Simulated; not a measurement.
# Phonon branches of ThPb₃

ThPb₃ (space group Pm3̄m, No. 221); a = 4.855 Å. The plot shows phonons computed with PBEsol by density-functional perturbation theory on 2 × 2 × 2 wavevectors (a plane-wave cutoff of 420 eV and 6 × 6 × 6 k-points). The density of states is smoothed a little.

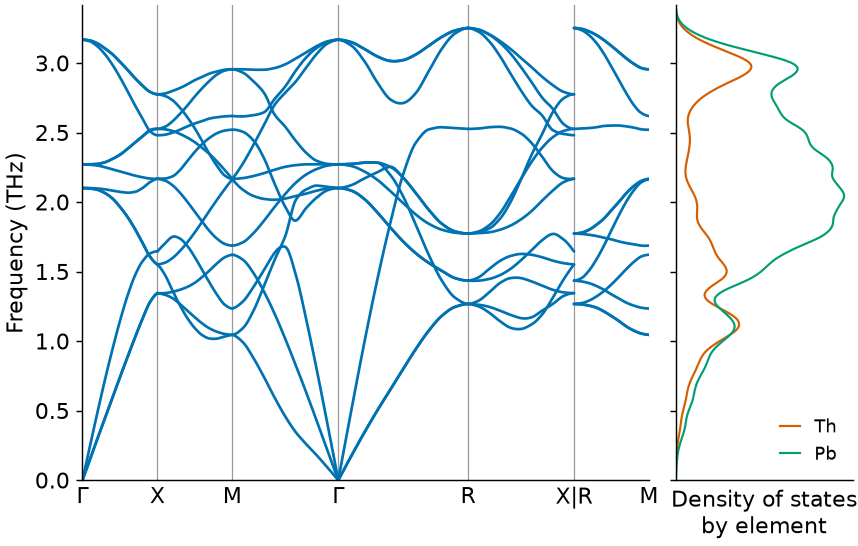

## Questions

1. How many atoms does the primitive cell hold, judging by the number of branches?
2. What do the slopes of the acoustic branches at Γ tell?
3. What is the highest frequency on the path, in THz and in cm⁻¹?
4. Which of the acoustic branches coincide along a line from Γ?

## Answers

1. Four: there are 12 branches, three for each atom.
2. The slopes of the acoustic branches next to Γ give speeds of sound towards X of 1.5 km/s for the two transverse waves and 2.4 km/s for the longitudinal one.
3. 3.25 THz, which is 108 cm⁻¹.
4. Along Γ–X, for example, the two lowest branches coincide: they are the transverse acoustic pair, which reaches 1.35 THz at X.

Measured cost: 8.7 min on 4 threads of Arm Neoverse V1, shared host (DFPT phonons and electron-phonon coupling, PBEsol, ThPb3, 4 atoms, k-mesh 6×6×6, cutoff 420 eV, q-mesh 2×2×2, dense mesh 8×8×8).
